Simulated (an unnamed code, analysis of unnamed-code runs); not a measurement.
# Cs_Na in Na2MoO4 (Fd-3m), charge −1

How does the lattice of Na2MoO4 (Fd-3m) respond to Cs_Na at charge −1, and which states lie at the filling edge? The model is a cell of 56 host atoms with 1 Na taken out and 1 Cs put in.

Program: the unnamed code. Level of theory: plane-wave PAW DFT, PBEsol; relaxation and single points of a defect supercell at fixed charge in a uniform background. Results are calculated unless marked as measured.

**1. Starting point**

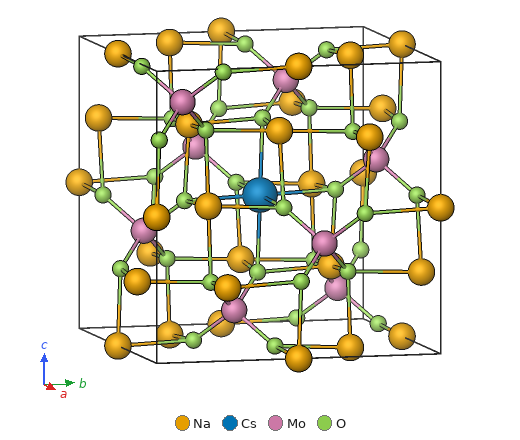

Start, viewed slightly off an axis; sodium orange, caesium blue, molybdenum pink, oxygen green. Some periodic images of atoms are drawn too.

The cell holds 56 atoms: 15 Na, 1 Cs, 8 Mo and 32 O. Cell: a = 9.086 Å, b = 9.086 Å, c = 9.086 Å, α = 90.0°, β = 90.0°, γ = 90.0°. It derives from Na2MoO4 (space group Fd-3m). Nearest the centre at fractional (0.375, 0.625, 0.875): Cs14 at 0.00 Å, O54 at 2.39 Å, O44 at 2.39 Å, O25 at 2.39 Å, O34 at 2.39 Å, O50 at 2.39 Å, O30 at 2.39 Å, Na4 at 3.21 Å. The cell carries charge −1.

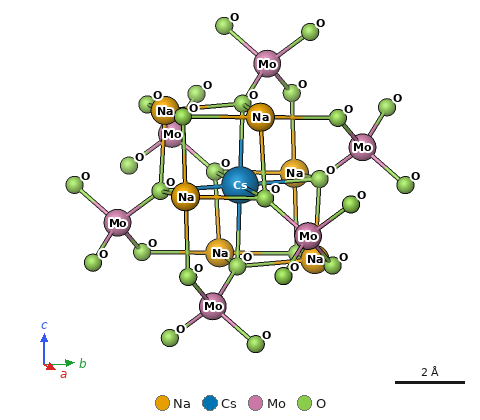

The atoms within 5 Å of the centre.

The host's dielectric constants go in as inputs: 2.94 for the electrons alone, 6.43 with the ions, from a response run on this crystal (DFPT, PBEsol) at that run's own cell.

The cell's shortest repeat is 9.1 Å.

The run is spin-polarised, with the moment locked to 1 μB.

**2. Geometry, PBEsol**

Random displacements of about 0.05 Å break the site symmetry at the start, so that the relaxation can reach a distorted minimum if there is one. Forces are taken at the zone centre alone. The cell holds 1 electron more than the neutral one, with a uniform background that keeps it neutral on the whole. The electron count is odd, so at least one spin is unpaired; this run locks the moment at 1 μB.

Input file qm1_M1.relax_smeared/input.yaml:

```yaml
crystal:
  lattice:
    - [9.08595436, 0.0, 0.0]
    - [0.0, 9.08595436, 0.0]
    - [0.0, 0.0, 9.08595436]
  atoms:
    - { symbol: Na, position: [0.125, 0.125, 0.125] }
    - { symbol: Na, position: [0.125, 0.625, 0.625] }
    - { symbol: Na, position: [0.625, 0.125, 0.625] }
    - { symbol: Na, position: [0.625, 0.625, 0.125] }
    - { symbol: Na, position: [0.125, 0.375, 0.375] }
    - { symbol: Na, position: [0.125, 0.875, 0.875] }
    - { symbol: Na, position: [0.625, 0.375, 0.875] }
    - { symbol: Na, position: [0.625, 0.875, 0.375] }
    - { symbol: Na, position: [0.375, 0.375, 0.125] }
    - { symbol: Na, position: [0.375, 0.875, 0.625] }
    - { symbol: Na, position: [0.875, 0.375, 0.625] }
    - { symbol: Na, position: [0.875, 0.875, 0.125] }
    - { symbol: Na, position: [0.375, 0.125, 0.375] }
    - { symbol: Cs, position: [0.375, 0.625, 0.875] }
    - { symbol: Na, position: [0.875, 0.125, 0.875] }
    - { symbol: Na, position: [0.875, 0.625, 0.375] }
    - { symbol: Mo, position: [0.0, 0.0, 0.5] }
    - { symbol: Mo, position: [0.0, 0.5, 0.0] }
    - { symbol: Mo, position: [0.5, 0.0, 0.0] }
    - { symbol: Mo, position: [0.5, 0.5, 0.5] }
    - { symbol: Mo, position: [0.25, 0.25, 0.75] }
    - { symbol: Mo, position: [0.25, 0.75, 0.25] }
    - { symbol: Mo, position: [0.75, 0.25, 0.25] }
    - { symbol: Mo, position: [0.75, 0.75, 0.75] }
    - { symbol: O, position: [0.36275191, 0.36275191, 0.86275191] }
    - { symbol: O, position: [0.36275191, 0.86275191, 0.36275191] }
    - { symbol: O, position: [0.86275191, 0.36275191, 0.36275191] }
    - { symbol: O, position: [0.86275191, 0.86275191, 0.86275191] }
    - { symbol: O, position: [0.38724809, 0.11275191, 0.11275191] }
    - { symbol: O, position: [0.38724809, 0.61275191, 0.61275191] }
    - { symbol: O, position: [0.88724809, 0.11275191, 0.61275191] }
    - { symbol: O, position: [0.88724809, 0.61275191, 0.11275191] }
    - { symbol: O, position: [0.11275191, 0.11275191, 0.38724809] }
    - { symbol: O, position: [0.11275191, 0.61275191, 0.88724809] }
    - { symbol: O, position: [0.61275191, 0.11275191, 0.88724809] }
    - { symbol: O, position: [0.61275191, 0.61275191, 0.38724809] }
    - { symbol: O, position: [0.11275191, 0.38724809, 0.11275191] }
    - { symbol: O, position: [0.11275191, 0.88724809, 0.61275191] }
    - { symbol: O, position: [0.61275191, 0.38724809, 0.61275191] }
    - { symbol: O, position: [0.61275191, 0.88724809, 0.11275191] }
    - { symbol: O, position: [0.13724809, 0.13724809, 0.86275191] }
    - { symbol: O, position: [0.13724809, 0.63724809, 0.36275191] }
    - { symbol: O, position: [0.63724809, 0.13724809, 0.36275191] }
    - { symbol: O, position: [0.63724809, 0.63724809, 0.86275191] }
    - { symbol: O, position: [0.13724809, 0.36275191, 0.63724809] }
    - { symbol: O, position: [0.13724809, 0.86275191, 0.13724809] }
    - { symbol: O, position: [0.63724809, 0.36275191, 0.13724809] }
    - { symbol: O, position: [0.63724809, 0.86275191, 0.63724809] }
    - { symbol: O, position: [0.38724809, 0.38724809, 0.38724809] }
    - { symbol: O, position: [0.38724809, 0.88724809, 0.88724809] }
    - { symbol: O, position: [0.88724809, 0.38724809, 0.88724809] }
    - { symbol: O, position: [0.88724809, 0.88724809, 0.38724809] }
    - { symbol: O, position: [0.36275191, 0.13724809, 0.63724809] }
    - { symbol: O, position: [0.36275191, 0.63724809, 0.13724809] }
    - { symbol: O, position: [0.86275191, 0.13724809, 0.13724809] }
    - { symbol: O, position: [0.86275191, 0.63724809, 0.63724809] }
  host:
    repeats: [1, 1, 1]
    atoms:
      - { symbol: Na, position: [0.125, 0.125, 0.125] }
      - { symbol: Na, position: [0.125, 0.625, 0.625] }
      # ... 54 more atoms of the perfect host
total_charge: -1
basis:
  ecutwfc: 420
  xc_grid: 2
hamiltonian:
  xc: pbesol
  pseudopotentials: { kind: paw, paw: { folder: soft_1 }, xc_functional: pbe }
kpoints:
  mp_grid: { grid: [1, 1, 1] }
magnetization:
  spin_polarized: true
  initial_magnetization: 1
  spin_locking: { lock_magnetization: hard }
scf:
  occupations: { method: fermi_dirac, width: 0.01 }
  max_iter: 100
output:
  forces: true
  charged_corrections:
    epsilon: 2.94
    static_epsilon: 6.43
    defect_position: [0.375, 0.625, 0.875]
relax:
  f_tol: 0.01
  max_steps: 80
  random_displacement: { amplitude: 0.05, seed: 3923 }
checkpoint:
  write: "../qm1_M1.relax_smeared.run"
  compress: false
  write_wavefunctions: true
  write_every: 100000
```

Started as:

```
$ dft run input.yaml --threads 4 --pin off --max-ram 11304MiB --backend cpu --events-out ev --progress --plain --runs-dir out
```

Numbers of over 12 decimals in the logs are rounded to 6 here.

The program printed:

```text
[... repeated set-up lines and file paths are left out, and long positions are rounded to six places ...]
Engine: dft, aarch64-unknown-linux-gnu
Pseudopotentials: kind: paw
Pseudopotential: Na, paw, valence charge 9, recommended cutoff 420 eV (normal), soft_1/Na.paw
Pseudopotential: Cs, paw, valence charge 9, recommended cutoff 420 eV (normal), soft_1/Cs.paw
Pseudopotential: Mo, paw, valence charge 14, recommended cutoff 420 eV (normal), soft_1/Mo.paw
Pseudopotential: O, paw, valence charge 6, recommended cutoff 420 eV (normal), soft_1/O.paw
Functional definition: PBEsol
  exchange = pbesol_x
  correlation = pbesol_c
Crystal: 56 atoms, lattice volume = 750.087 Å³
Basis set: ecut = 420 eV, 14771 PW (Γ), exchange–correlation on 128×128×128 points (8 copies of the dense FFT grid, shifted against one another)
Bands: 281, of which v1, the nominal top of the filled ones, is band 225 counted from 1 (224 counted from 0)
Symmetry: 1 space group operations
k-points: 1
Non-local potential: Na, projectors of the file, l = 0: 3, l = 1: 2, l = 2: 1
Non-local potential: Cs, projectors of the file, l = 0: 3, l = 1: 2, l = 2: 2, l = 3: 2
Non-local potential: Mo, projectors of the file, l = 0: 3, l = 1: 2, l = 2: 2, l = 3: 1
Non-local potential: O, projectors of the file, l = 0: 2, l = 1: 2, l = 2: 1
PAW form: soft (Blöchl's): semilocal exchange-correlation on the pseudo side does not see the compensation charge
PAW frozen core: Na, regenerated for the run's functional, and the local potential with it (the file was generated under x = pbe(κ = 0.804, μ = 0.219515), c = pbe(β = 0.066725))
PAW frozen core: Cs, regenerated for the run's functional, and the local potential with it (the file was generated under x = pbe(κ = 0.804, μ = 0.219515), c = pbe(β = 0.066725))
PAW frozen core: Mo, regenerated for the run's functional, and the local potential with it (the file was generated under x = pbe(κ = 0.804, μ = 0.219515), c = pbe(β = 0.066725))
PAW frozen core: O, regenerated for the run's functional, and the local potential with it (the file was generated under x = pbe(κ = 0.804, μ = 0.219515), c = pbe(β = 0.066725))
PAW one-centre angular grid: Na, 110 points (default); XC on 64 Gauss nodes
PAW one-centre angular grid: Cs, 194 points (default); XC on 64 Gauss nodes
PAW one-centre angular grid: Mo, 590 points (default); XC on 64 Gauss nodes
PAW one-centre angular grid: O, 110 points (default); XC on 64 Gauss nodes
Initial density: superposition of atomic densities (chi_scale 0.1, normalization cell, long waves kept (reshape's long-wave potential 0.07 eV rms))
Starting moments: Σ|m| = 1 μB on 56 of 56 sites
Initial wavefunctions: pseudopotential atomic-orbital guess
Functional: x = pbesol(κ = 0.804, μ = 0.123457), c = pbesol(β = 0.046)
SCF iter   1: F=—  HF=-84840.316456 eV  |F-HF|=—  |Δ(HF+E_count)|=         —  Δρ=4.41e-2 (↑4.41e-2 ↓4.40e-2)  dr2=9.74e1  dr2_m=6.83e-3  M=1.000 μB ∫|m|=1.006 μB  β_m=0.30  ethr=3.10e-3  ⟨swp⟩=5.0  Hψ=1984  notcnv=0  defer=25
preconditioner: auto → Resta (q_TF=auto, 2.505 Å⁻¹)  ε∞=4.6  [insulator: Δε(μ)=0.502 eV  Ē_g=11.615 eV  σ=0.010 eV  W_gap=1.00  n_scr=202 (ndim 8)  ℏωp=21.9 eV  f_vac=0.000  D(μ)=0.00/eV (n_scr^D=0)  ε∞_Penn≈4.6]
spin=Collinear: Resta preconditioning applied to the charge; magnetization (m = ρ↑ − ρ↓) channel mixes plain (no charge-response kernel on spin).
SCF iter   2: F=—  HF=-84848.625100 eV  |F-HF|=—  |Δ(HF+E_count)|=    8.31e0  Δρ=2.82e-2 (↑2.81e-2 ↓2.82e-2)  dr2=4.28e1  dr2_m=3.46e-3  M=1.000 μB ∫|m|=1.013 μB  β_m=0.56  ethr=3.10e-3  ⟨swp⟩=3.0  Hψ=1038  notcnv=0  defer=94
SCF iter   3: F=—  HF=-84870.959476 eV  |F-HF|=—  |Δ(HF+E_count)|=    2.23e1  Δρ=9.38e-3 (↑9.38e-3 ↓7.96e-3)  dr2=2.95e0  dr2_m=4.60e-2  M=1.000 μB ∫|m|=1.033 μB  β_m=0.73  ethr=3.10e-3  ⟨swp⟩=4.0  Hψ=1017  notcnv=0  defer=94
SCF iter   4: F=—  HF=-84871.293959 eV  |F-HF|=—  |Δ(HF+E_count)|=   3.34e-1  Δρ=3.64e-3 (↑3.64e-3 ↓2.55e-3)  dr2=3.67e-1  dr2_m=1.00e-2  M=1.000 μB ∫|m|=1.041 μB  β_m=0.76  ethr=6.56e-4  ⟨swp⟩=4.5  Hψ=1077  notcnv=0  defer=89
SCF iter   5: F=—  HF=-84871.362433 eV  |F-HF|=—  |Δ(HF+E_count)|=   6.85e-2  Δρ=1.35e-3 (↑1.35e-3 ↓1.20e-3)  dr2=5.32e-2  dr2_m=6.57e-4  M=1.000 μB ∫|m|=1.050 μB  β_m=0.83  ethr=8.17e-5  ⟨swp⟩=5.0  Hψ=1041  notcnv=0  defer=88
SCF iter   6: F=—  HF=-84871.382953 eV  |F-HF|=—  |Δ(HF+E_count)|=         —  Δρ=5.40e-4 (↑5.40e-4 ↓4.31e-4)  dr2=7.40e-3  dr2_m=2.97e-4  M=1.000 μB ∫|m|=1.059 μB  β_m=0.83  ethr=1.18e-5  ⟨swp⟩=6.0  Hψ=998  notcnv=0  defer=88
SCF iter   7: F=—  HF=-84871.384940 eV  |F-HF|=—  |Δ(HF+E_count)|=   1.99e-3  Δρ=3.27e-4 (↑3.27e-4 ↓1.72e-4)  dr2=1.87e-3  dr2_m=1.70e-4  M=1.000 μB ∫|m|=1.061 μB  β_m=0.88  ethr=1.65e-6  ⟨swp⟩=4.0  Hψ=933  notcnv=0  defer=88
SCF iter   8: F=—  HF=-84871.385827 eV  |F-HF|=—  |Δ(HF+E_count)|=   8.87e-4  Δρ=1.86e-4 (↑1.86e-4 ↓6.86e-5)  dr2=5.74e-4  dr2_m=5.13e-5  M=1.000 μB ∫|m|=1.061 μB  β_m=0.80  ethr=4.17e-7  ⟨swp⟩=4.0  Hψ=1007  notcnv=0  defer=88
SCF iter   9: F=—  HF=-84871.385959 eV  |F-HF|=—  |Δ(HF+E_count)|=   1.32e-4  Δρ=7.37e-5 (↑7.37e-5 ↓3.41e-5)  dr2=8.91e-5  dr2_m=7.51e-6  M=1.000 μB ∫|m|=1.061 μB  β_m=0.78  ethr=1.28e-7  ⟨swp⟩=2.0  Hψ=945  notcnv=0  defer=88
SCF iter  10: F=—  HF=-84871.385981 eV  |F-HF|=—  |Δ(HF+E_count)|=   2.14e-5  Δρ=2.12e-5 (↑2.12e-5 ↓9.61e-6)  dr2=7.85e-6  dr2_m=6.65e-7  M=1.000 μB ∫|m|=1.061 μB  β_m=0.79  ethr=1.98e-8  ⟨swp⟩=2.0  Hψ=760  notcnv=0  defer=88
SCF iter  11: F=—  HF=-84871.385984 eV  |F-HF|=—  |Δ(HF+E_count)|=   3.27e-6  Δρ=8.57e-6 (↑8.57e-6 ↓3.70e-6)  dr2=1.19e-6  dr2_m=1.10e-7  M=1.000 μB ∫|m|=1.061 μB  β_m=0.73  ethr=1.75e-9  ⟨swp⟩=2.0  Hψ=960  notcnv=0  defer=88
SCF iter  12: F=—  HF=-84871.385984 eV  |F-HF|=—  |Δ(HF+E_count)|=   3.40e-7  Δρ=2.14e-6 (↑2.14e-6 ↓1.64e-6)  dr2=1.49e-7  dr2_m=2.71e-9  M=1.000 μB ∫|m|=1.061 μB  β_m=0.83  ethr=2.64e-10  ⟨swp⟩=2.0  Hψ=941  notcnv=0  defer=88
SCF iter  13: F=—  HF=-84871.385985 eV  |F-HF|=—  |Δ(HF+E_count)|=   1.29e-7  Δρ=4.06e-6 (↑4.06e-6 ↓9.29e-7)  dr2=2.89e-7  dr2_m=2.63e-8  M=1.000 μB ∫|m|=1.061 μB  β_m=0.80  ethr=3.31e-11  ⟨swp⟩=1.0  Hψ=1357  notcnv=0
SCF iter  14: F=-84871.385985 eV  HF=-84871.385985 eV  |F-HF|=7.86e-9  |Δ(HF+E_count)|=   3.06e-9  Δρ=8.12e-7 (↑8.12e-7 ↓2.73e-7)  dr2=1.25e-8  dr2_m=1.02e-9  M=1.000 μB ∫|m|=1.061 μB  ethr=3.31e-11  ⟨swp⟩=2.0  Hψ=926  notcnv=0
SCF 1 converged in 14 iterations: F = -84871.385985 eV  dr2 = 1.25e-8
  greatest PAW one-centre occupation: 0.999 electrons in one spin orbital (limit 2), on the Na atom at site 9 (counted from 0), in its partial waves of l = 0
relax step   1: F+E_penalty+E_count = -84871.38598461 eV  Δ(F+E_penalty+E_count) = +0.000e0 eV  max|allowed force component| = 4.415e0 eV/Å  Δτ_max = 0.0000 Å  (14 SCF iters, dr2 threshold 2.50e-6 eV, accepted)
[... the SCF cycles and remarks between the steps are left out from here to the last step ...]
relax step   2: F+E_penalty+E_count = -84874.46100920 eV  Δ(F+E_penalty+E_count) = -3.075e0 eV  max|allowed force component| = 1.390e0 eV/Å  Δτ_max = 0.1949 Å  (16 SCF iters, dr2 threshold 1.00e-4 eV, accepted)
relax step   3: F+E_penalty+E_count = -84875.26572144 eV  Δ(F+E_penalty+E_count) = -8.047e-1 eV  max|allowed force component| = 2.652e-1 eV/Å  Δτ_max = 0.1736 Å  (10 SCF iters, dr2 threshold 1.00e-4 eV, accepted)
relax step   4: F+E_penalty+E_count = -84875.38717984 eV  Δ(F+E_penalty+E_count) = -1.215e-1 eV  max|allowed force component| = 1.164e-1 eV/Å  Δτ_max = 0.1021 Å  (9 SCF iters, dr2 threshold 4.40e-6 eV, accepted)
relax step   5: F+E_penalty+E_count = -84875.39620105 eV  Δ(F+E_penalty+E_count) = -9.021e-3 eV  max|allowed force component| = 9.628e-2 eV/Å  Δτ_max = 0.0398 Å  (8 SCF iters, dr2 threshold 8.46e-7 eV, accepted)
relax step   6: F+E_penalty+E_count = -84875.40105666 eV  Δ(F+E_penalty+E_count) = -4.856e-3 eV  max|allowed force component| = 1.300e-2 eV/Å  Δτ_max = 0.0110 Å  (6 SCF iters, dr2 threshold 1.78e-6 eV, accepted)
SCF iter   1: F=—  HF=-84875.399337 eV  |F-HF|=—  |Δ(HF+E_count)|=         —  Δρ=9.99e-5 (↑9.84e-5 ↓9.99e-5)  dr2=1.57e-4  dr2_m=1.30e-6  M=1.000 μB ∫|m|=1.066 μB  β_m=0.65  ethr=3.61e-7  ⟨swp⟩=4.0  Hψ=1310  notcnv=0  defer=88
SCF iter   2: F=—  HF=-84875.401119 eV  |F-HF|=—  |Δ(HF+E_count)|=   1.78e-3  Δρ=4.14e-5 (↑4.04e-5 ↓4.14e-5)  dr2=2.67e-5  dr2_m=1.33e-7  M=1.000 μB ∫|m|=1.066 μB  β_m=0.62  ethr=3.50e-8  ⟨swp⟩=2.0  Hψ=773  notcnv=0  defer=88
SCF iter   3: F=—  HF=-84875.401125 eV  |F-HF|=—  |Δ(HF+E_count)|=   5.90e-6  Δρ=1.17e-5 (↑1.17e-5 ↓1.15e-5)  dr2=3.78e-6  dr2_m=2.81e-8  M=1.000 μB ∫|m|=1.066 μB  β_m=0.70  ethr=5.95e-9  ⟨swp⟩=2.0  Hψ=761  notcnv=0  defer=88
SCF iter   4: F=—  HF=-84875.401129 eV  |F-HF|=—  |Δ(HF+E_count)|=   3.14e-6  Δρ=4.24e-6 (↑4.24e-6 ↓3.99e-6)  dr2=8.39e-7  dr2_m=3.60e-9  M=1.000 μB ∫|m|=1.066 μB  β_m=0.85  ethr=8.42e-10  ⟨swp⟩=2.0  Hψ=913  notcnv=0  defer=88
SCF iter   5: F=—  HF=-84875.401129 eV  |F-HF|=—  |Δ(HF+E_count)|=   4.82e-7  Δρ=1.17e-6 (↑1.17e-6 ↓1.15e-6)  dr2=4.91e-8  dr2_m=4.39e-10  M=1.000 μB ∫|m|=1.066 μB  β_m=0.92  ethr=1.87e-10  ⟨swp⟩=2.0  Hψ=894  notcnv=0  defer=88
SCF iter   6: F=—  HF=-84875.401129 eV  |F-HF|=—  |Δ(HF+E_count)|=   1.31e-8  Δρ=7.11e-7 (↑7.11e-7 ↓6.37e-7)  dr2=1.19e-8  dr2_m=1.28e-10  M=1.000 μB ∫|m|=1.066 μB  β_m=0.85  ethr=1.09e-11  ⟨swp⟩=2.0  Hψ=827  notcnv=0  defer=88
SCF iter   7: F=-84875.401129 eV  HF=-84875.401129 eV  |F-HF|=2.76e-8  |Δ(HF+E_count)|=   2.06e-8  Δρ=7.66e-7 (↑7.66e-7 ↓7.12e-7)  dr2=3.04e-8  dr2_m=5.77e-11  M=1.000 μB ∫|m|=1.066 μB  ethr=2.65e-12  ⟨swp⟩=1.0  Hψ=1395  notcnv=0
SCF 7 converged in 7 iterations: F = -84875.401129 eV  dr2 = 3.04e-8
relax step   7: F+E_penalty+E_count = -84875.40112899 eV  Δ(F+E_penalty+E_count) = -7.233e-5 eV  max|allowed force component| = 6.956e-3 eV/Å  Δτ_max = 0.0027 Å  (7 SCF iters, accepted)
NSCF: frozen V_eff on 1 k-points
the band table was solved once a step of the walk had ended and its energy, with any forces and stress, was formed, with the checks that follow a solve (2050 applications of the Hamiltonian). They found nothing against the state; [...]
SCF converged after 7 iterations
Stability checked in part: among states of this total moment the steps that led to this state did not find it unstable. No probe was made; neither looks for a lower state of another moment (fixed_total_moment; see scf.lower_state_search)
Magnetization: 1.0000 μB (225.0000 up, 224.0000 down)
Absolute magnetization: 1.0721 μB (∫|ρ↑−ρ↓|, with the PAW one-centre terms)
Spin contamination: 0.0010 ħ² per cell (⟨S²⟩ above its minimum at these occupations)
Per-site moments (μB) at R_I (Å): [(0.00146716, 0.981914), (0.00029389, 0.943382), (0.00147027, 0.982028), [... 53 left out ...]
Free energy (F): -84875.401129 eV
Harris-Foulkes:  -84875.401129 eV  (|F-HF|=2.76e-8)
Internal energy: -84875.400993 eV  (E = F + TS)
E sigma→0 (E₀):  -84875.401061 eV
Entropy (-TS):   -0.000136 eV (-0.002 meV/atom)
Fermi energy:    8.888899 (↑ 8.890464, ↓ 6.830788) eV
--- Per-component energies (eV) ---
  E_band       = -5226.166350
  E_kinetic    = 10609.630396
  E_local      = -43024.984602  (includes V_loc(G=0)·N_el)
  E_nonlocal   = 7074.712881
  E_hartree    = 14870.289185
  E_xc         = -4392.630302
  E_vxc        = -5504.169736  (∫ρ·V_xc dr)
  E_paw        = -39469.086078  (= ΣΔE_a)
  E_vpaw       = -4121.962223  (= ΣTr[D̂ρ^β])
  E_aug_tail   = 0.025526  (compensation charges beyond the density's cutoff)
  E_ewald      = -30547.126182
  E_core_change = 3.768184  (= ΣΔE_core)
  E_smearing   = -0.000136  (= −TS)
  E_closure    = 0.000000  (closes the sum)
  E_deformation_potential = -14.418945  (in the stress; not in F)
  Σ components = -84875.401129   (vs F -84875.401129, Δ=0.00e0)
--- Forces (eV/Å), atoms counted from 1 ---
  atom   1  Na     0.00086654    -0.00053027    -0.00090621
  atom   2  Na    -0.00107204    -0.00030660    -0.00139976
  [... 1 atom left out ...]
  atom   4  Na    -0.00054546     0.00090356    -0.00022759
  [... 2 atoms left out ...]
  atom   7  Na    -0.00033604     0.00002311    -0.00055588
  [... 1 atom left out ...]
  atom   9  Na    -0.00125164     0.00092902    -0.00065008
  [... 4 atoms left out ...]
  atom  14  Cs     0.00436039    -0.00201313     0.00631585
  [... 10 atoms left out ...]
  atom  25  O      0.00174997     0.00158280     0.00243878
  [... 4 atoms left out ...]
  atom  30  O     -0.00248793     0.00156988    -0.00170475
  [... 3 atoms left out ...]
  atom  34  O     -0.00085910     0.00138005    -0.00181266
  [... 9 atoms left out ...]
  atom  44  O     -0.00023714    -0.00207348     0.00196099
  [... 5 atoms left out ...]
  atom  50  O     -0.00351409     0.00105177    -0.00251098
  [... 3 atoms left out ...]
  atom  54  O      0.00165444    -0.00184032     0.00052724
  [... 2 atoms left out ...]
  max |Σ_I F_I| component: 5.33e-5 eV/Å
--- Charged-cell corrections in eV (Makov–Payne, q = -1.000 e, ε = 6.430) ---
  F (periodic)     = -84875.401129  (uncorrected; the corrections below are reported, never added to it)
  E_corr1          = +0.349659  (monopole, q²α_M/2εL)
  F Makov-Payne    = -84875.051470  (F + E_corr1; no measured alignment; for a localised charge, not one spread in a band: unchecked)
  no potential alignment in this run, which stands beside a crystal: run the host's input off dft write-host-input, and read the two finished runs by dft place-levels (neither reads a slab, a wire or a sheet, whose cell leaves a vacuum)
--- Band table (eV) ---
  k-point 0 ↑: bands = ["-55.7560", "-55.7555", "-55.4828", "-55.4820", [... 273 left out ...] "14.4999", "14.7078", "14.7217", "14.7219"]
  k-point 0 ↓: bands = ["-55.7536", "-55.7531", "-55.4042", "-55.4032", [... 273 left out ...] "14.5291", "14.7303", "14.7405", "14.7407"]
--- Relaxed structure (7 steps of the walk, 7 accepted, 0 SCFs on fresh bases) ---
  F+E_penalty+E_count = -84875.40112899 eV   max|allowed force component| = 6.956e-3 eV/Å
  atoms:
    - { symbol: Na, position: [0.128446, 0.125062, 0.120931] }
    - { symbol: Na, position: [0.119491, 0.627189, 0.619525] }
    [... 1 atom left out ...]
    - { symbol: Na, position: [0.629758, 0.622875, 0.129759] }
    [... 2 atoms left out ...]
    - { symbol: Na, position: [0.629864, 0.369819, 0.876881] }
    [... 1 atom left out ...]
    - { symbol: Na, position: [0.376897, 0.369793, 0.129875] }
    [... 4 atoms left out ...]
    - { symbol: Cs, position: [0.374403, 0.624573, 0.874378] }
    [... 10 atoms left out ...]
    - { symbol: O, position: [0.372880, 0.320661, 0.872888] }
    [... 4 atoms left out ...]
    - { symbol: O, position: [0.376596, 0.623125, 0.570566] }
    [... 3 atoms left out ...]
    - { symbol: O, position: [0.070518, 0.623164, 0.876586] }
    [... 9 atoms left out ...]
    - { symbol: O, position: [0.678507, 0.627046, 0.872679] }
    [... 5 atoms left out ...]
    - { symbol: O, position: [0.376793, 0.928596, 0.876796] }
    [... 3 atoms left out ...]
    - { symbol: O, position: [0.372664, 0.627046, 0.178478] }
    [... 2 atoms left out ...]
```

Wall time 100 s (4 threads of Arm Neoverse V1, shared host); peak memory 1.4 GiB.

(Part 1 of 2 ends here.)

[Logs are printed without paths, hosts, clocks, repeated set-up lines and the standing remarks that a program may print on its own settings, such as how far it seeks lower states.]

[Hosts, paths, dates, database ids (printed as entryN), source tags and the programs' standing remarks are cut or masked in the printed files.]

[A defect's name tells the site on which it was built; relaxed atoms can leave that site.]

[For some hosts the program warned that the k-mesh of the response run may be too coarse for force constants and the static dielectric constant; such warnings are not shown here.]
